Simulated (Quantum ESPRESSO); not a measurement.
# CrO₂: moments and energy under compression and expansion

CrO₂ (space group P4₂/mnm, No. 136); a = 4.421 Å and c = 2.917 Å. Three magnetic states were followed over a range of volumes, computed with PBE in Quantum ESPRESSO (a plane-wave cutoff of 544 eV and 10 × 10 × 10 k-points); the cell was scaled and nothing relaxed.

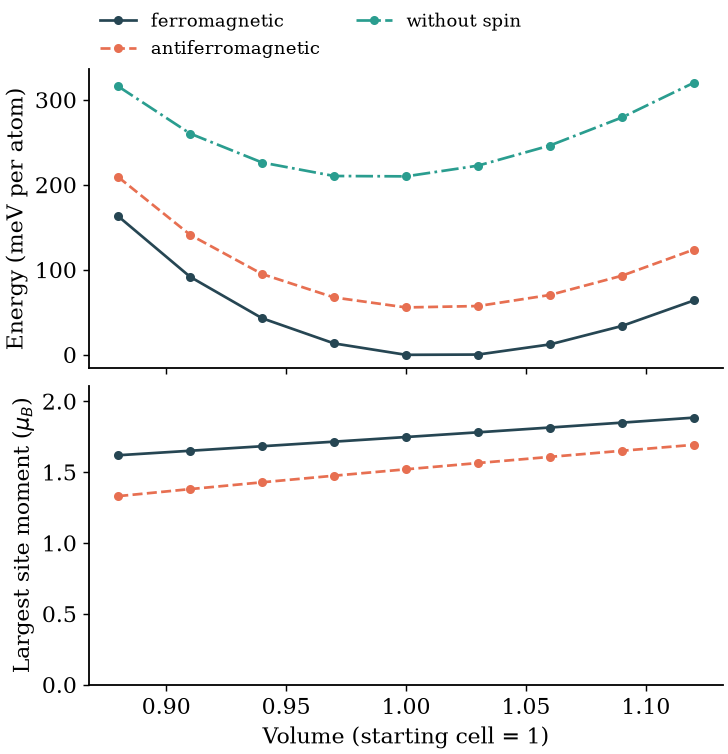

In the antiferromagnetic state all 8 magnetic neighbours at 3.45 Å are antiparallel. Of the states tried, the ferromagnetic one is lowest at every volume. In the ferromagnetic state the largest moment grows from 1.62 to 1.89 μB as the cell expands from 0.88 to 1.12. The magnetic state wants more room: its energy is lowest near 1.01, that without spin near 0.99. This is the magnetovolume effect. The measured Curie temperature is about 393 K (arXiv:cond-mat/0701671).

Wall times in the study that this comes from, which may hold more runs than are used here (Quantum ESPRESSO's pw.x, SCF, CrO2, 6 atoms, k-mesh 10×10×10, cutoff 544.2 eV), all on 4 MPI ranks of AMD EPYC 9R45 (Zen 5), shared host:

| level | runs | wall time |
| --- | --- | --- |
| PBE, spin-polarised | 18 | 29 to 70 s each |
| PBE | 9 | 13 to 20 s each |

[This study's Quantum ESPRESSO runs used version 7.5.]
